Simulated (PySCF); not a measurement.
# RbNa (SMILES [Na][Rb]) at B2PLYP/def2-TZVP (core potential)

Aim: the energy change on altering one bond length of RbNa at B2PLYP/def2-TZVP (core potential), from 2 runs. The job is set up through a Python script.

Program for the calculation: PySCF 2.14.0.

4 further runs of the same task are left out: 4 set aside as unsound or not needed.

## Step 1: The structure to begin with

RbNa has 2 atoms, charge 0, and is taken as a singlet. As SMILES, `[Na][Rb]`. Geometry: relaxed at PBE0-D4/def2-TZVP.

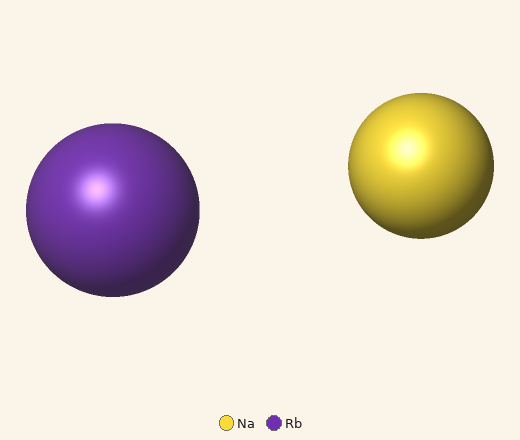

Viewed from a chosen angle; sodium yellow, rubidium purple.

## Step 2: The energy at B2PLYP/def2-TZVP (core potential)

run.py

```python
from pyscf import gto, dft, mp

mol = gto.M(
    atom='''
Na       0.000000       0.000000      -0.211020
Rb       0.000000       0.000000       3.489100
''',
    basis='def2-tzvp',
    verbose=3,
    max_memory=1860,
    ecp={'Rb': 'def2-svp'},
    charge=0,
)

mf = dft.RKS(mol, xc='0.53*HF + 0.47*B88, 0.73*LYP')
mf.grids.level = 5
mf.conv_tol = 1e-10
mf.kernel()
if not mf.converged:
    mf = mf.newton().run(mf.mo_coeff, mf.mo_occ)

pt = mp.MP2(mf, frozen=1).run()
e_tot = mf.e_tot + 0.27 * pt.e_corr
print('PT2 part  %.8f' % (0.27 * pt.e_corr))
print('Final energy', e_tot)
```

On the command line:

```sh
$ OMP_NUM_THREADS=1 python run.py
```

Standard output:

```text
converged SCF energy = -186.149172457463
E(RMP2) = -186.442138985698  E_corr = -0.2929665282341
E(SCS-RMP2) = -186.432819679196  E_corr = -0.283647221732618
PT2 part  -0.07910096
Final energy -186.22827342008668
```

It took 3.9 s on 1 thread of Arm Neoverse V1, shared host; peak memory 0.3 GiB.

## Step 3: The distorted shape

start.xyz

```xyz
2

Na     0.000000     0.000000    -4.651200
Rb     0.000000     0.000000     3.489100
```

input.py

```python
from pyscf import gto, dft, mp

mol = gto.M(
    atom='start.xyz',
    max_memory=1860,
    basis='def2-tzvp',
    ecp={'Rb': 'def2-svp'},
    verbose=4,
)

mf = dft.RKS(mol)
mf.xc = '0.53*HF + 0.47*B88, 0.73*LYP'
mf.grids.level = 5
mf.conv_tol = 1e-10
mf.kernel()
if not mf.converged:
    mf = mf.newton().run(mf.mo_coeff, mf.mo_occ)

pt = mp.MP2(mf, frozen=1).run()
e_tot = mf.e_tot + 0.27 * pt.e_corr
print('PT2 part  %.8f' % (0.27 * pt.e_corr))
print(f'total energy: {e_tot:.8f} hartree')
```

On the command line:

```sh
$ OMP_NUM_THREADS=1 python input.py
```

Standard output:

```text
PySCF version 2.14.0

[INPUT] num. atoms = 2
[INPUT] num. electrons = 20
[INPUT] charge = 0
[INPUT] spin (= nelec alpha-beta = 2S) = 0
[INPUT] symmetry False subgroup None
[INPUT] Mole.unit = angstrom
[INPUT] Symbol           X                Y                Z      unit          X                Y                Z       unit  Magmom
[INPUT]  1 Na     0.000000000000   0.000000000000  -4.651200000000 AA    0.000000000000   0.000000000000  -8.789494150577 Bohr   0.0
[INPUT]  2 Rb     0.000000000000   0.000000000000   3.489100000000 AA    0.000000000000   0.000000000000   6.593443421220 Bohr   0.0

nuclear repulsion = 6.43570186370036
number of shells = 25
number of NR pGTOs = 96
number of NR cGTOs = 65
basis = def2-tzvp
ecp = {'Rb': 'def2-svp'}

******** <class 'pyscf.dft.rks.RKS'> ********
method = RKS
initial guess = minao
damping factor = 0
level_shift factor = 0
DIIS = <class 'pyscf.scf.diis.CDIIS'>
diis_start_cycle = 1
diis_space = 8
diis_damp = 0
SCF conv_tol = 1e-10
SCF conv_tol_grad = None
SCF max_cycles = 50
direct_scf = True
direct_scf_tol = 1e-13
XC library pyscf.dft.libxc version 7.0.0
    S. Lehtola, C. Steigemann, M. J.T. Oliveira, and M. A.L. Marques.,  SoftwareX 7, 1–5 (2018)
XC functionals = 0.53*HF + 0.47*B88, 0.73*LYP
    A. D. Becke.,  Phys. Rev. A 38, 3098 (1988)
    C. Lee, W. Yang, and R. G. Parr.,  Phys. Rev. B 37, 785 (1988)
    B. Miehlich, A. Savin, H. Stoll, and H. Preuss.,  Chem. Phys. Lett. 157, 200 (1989)
radial grids:
    Treutler-Ahlrichs [JCP 102, 346 (1995); DOI:10.1063/1.469408] (M4) radial grids

becke partition: Becke, JCP 88, 2547 (1988); DOI:10.1063/1.454033
pruning grids: <function nwchem_prune>
grids dens level: 5
symmetrized grids: False
atomic radii adjust function: <function treutler_atomic_radii_adjust>
small_rho_cutoff = 0
Set gradient conv threshold to 1e-05
Initial guess from minao.
tot grids = 87928
init E= -183.359196427146
  HOMO = -0.174657616614056  LUMO = -0.120487734431293  gap/eV = 1.47404
cycle= 1 E= -185.961157653997  delta_E= -2.6  |g|= 0.323  |ddm|= 3.04
  HOMO = -0.164089232897531  LUMO = -0.0703767880885774  gap/eV = 2.55005
cycle= 2 E= -185.998150943234  delta_E= -0.037  |g|= 0.227  |ddm|= 3.94
  HOMO = -0.0770355423635923  LUMO = -0.0563079209691608  gap/eV = 0.56403
cycle= 3 E= -186.006163520396  delta_E= -0.00801  |g|= 0.119  |ddm|= 3.16
  HOMO = -0.109366401792407  LUMO = -0.054024658924881  gap/eV = 1.50593
cycle= 4 E= -186.036076809363  delta_E= -0.0299  |g|= 0.112  |ddm|= 2.59
  HOMO = -0.0827195397871786  LUMO = -0.069397185860617  gap/eV = 0.36252
cycle= 5 E= -186.108749112928  delta_E= -0.0727  |g|= 0.0124  |ddm|= 1.52
  HOMO = -0.10427677007106  LUMO = -0.0629608030055877  gap/eV = 1.12426
cycle= 6 E= -186.107294622033  delta_E= 0.00145  |g|= 0.0254  |ddm|= 0.18
  HOMO = -0.104515183889468  LUMO = -0.0629181568037893  gap/eV = 1.13191
cycle= 7 E= -186.106329702424  delta_E= 0.000965  |g|= 0.0317  |ddm|= 0.0496
  HOMO = -0.102377172887131  LUMO = -0.0630054346313003  gap/eV = 1.07136
cycle= 8 E= -186.108752510308  delta_E= -0.00242  |g|= 0.0094  |ddm|= 0.293
  HOMO = -0.102284892542421  LUMO = -0.0631312315707149  gap/eV = 1.06543
cycle= 9 E= -186.108981062024  delta_E= -0.000229  |g|= 0.00222  |ddm|= 0.0887
  HOMO = -0.102096164371069  LUMO = -0.0631094002919852  gap/eV = 1.06088
cycle= 10 E= -186.1089925933  delta_E= -1.15e-05  |g|= 0.000606  |ddm|= 0.0106
  HOMO = -0.102102534948024  LUMO = -0.0630918563335285  gap/eV = 1.06153
cycle= 11 E= -186.108993520776  delta_E= -9.27e-07  |g|= 2.69e-05  |ddm|= 0.00396
  HOMO = -0.102109683493836  LUMO = -0.0630880087690642  gap/eV = 1.06183
cycle= 12 E= -186.108993522415  delta_E= -1.64e-09  |g|= 8.04e-06  |ddm|= 0.000351
  HOMO = -0.102110024186047  LUMO = -0.0630875509906517  gap/eV = 1.06186
cycle= 13 E= -186.108993522583  delta_E= -1.68e-10  |g|= 7.22e-07  |ddm|= 7.99e-05
  HOMO = -0.102110141271019  LUMO = -0.06308751796103  gap/eV = 1.06186
cycle= 14 E= -186.108993522584  delta_E= -7.39e-13  |g|= 2.48e-07  |ddm|= 6.14e-06
  HOMO = -0.102110217412431  LUMO = -0.0630875233264234  gap/eV = 1.06186
Extra cycle  E= -186.108993522582  delta_E= 1.51e-12  |g|= 6.66e-07  |ddm|= 6.23e-06
converged SCF energy = -186.108993522582

******** <class 'pyscf.mp.mp2.RMP2'> ********
nocc = 9, nmo = 64
frozen orbitals 1
E(RMP2) = -186.42919273256  E_corr = -0.320199209978236
E(SCS-RMP2) = -186.42745617226  E_corr = -0.318462649677461
E_corr(same-spin) = -0.0758958488035645
E_corr(oppo-spin) = -0.244303361174672
PT2 part  -0.08645379
total energy: -186.19544731 hartree
```

It took 5.1 s on 1 thread of Arm Neoverse V1, shared host; peak memory 0.3 GiB.

## Step 4: Summary of results

At B2PLYP/def2-TZVP (core potential), 1 core orbital frozen:

| quantity | value |
| --- | --- |
| first shape: total energy | -186.22827 Eh |
| first shape: dipole moment (SCF part) | 3.62 D |
| first shape: HOMO energy (SCF part's orbitals) | -3.40 eV |
| first shape: LUMO energy (SCF part's orbitals) | -0.78 eV |
| first shape: HOMO–LUMO gap (SCF part's orbitals) | 2.62 eV |
| distorted shape: total energy | -186.19545 Eh |
| distorted shape: dipole moment (SCF part) | 5.77 D |
| distorted shape: HOMO energy (SCF part's orbitals) | -2.78 eV |
| distorted shape: LUMO energy (SCF part's orbitals) | -1.72 eV |
| distorted shape: HOMO–LUMO gap (SCF part's orbitals) | 1.06 eV |
| energy change with the Na1–Rb2 bond stretched from 3.700 to 8.140 Å | 0.893 eV |

**Reading.** One bond (distorted shape) is far stretched, which a spin-restricted single reference describes badly; perturbation theory on it can break down and give far too much correlation. With the Na1–Rb2 bond stretched from 3.700 to 8.140 Å the energy rises by 0.89 eV (20.6 kcal/mol). The first shape isn't relaxed at this level, so the change isn't measured from a minimum. A restricted reference can't describe the breaking bond well at this length.
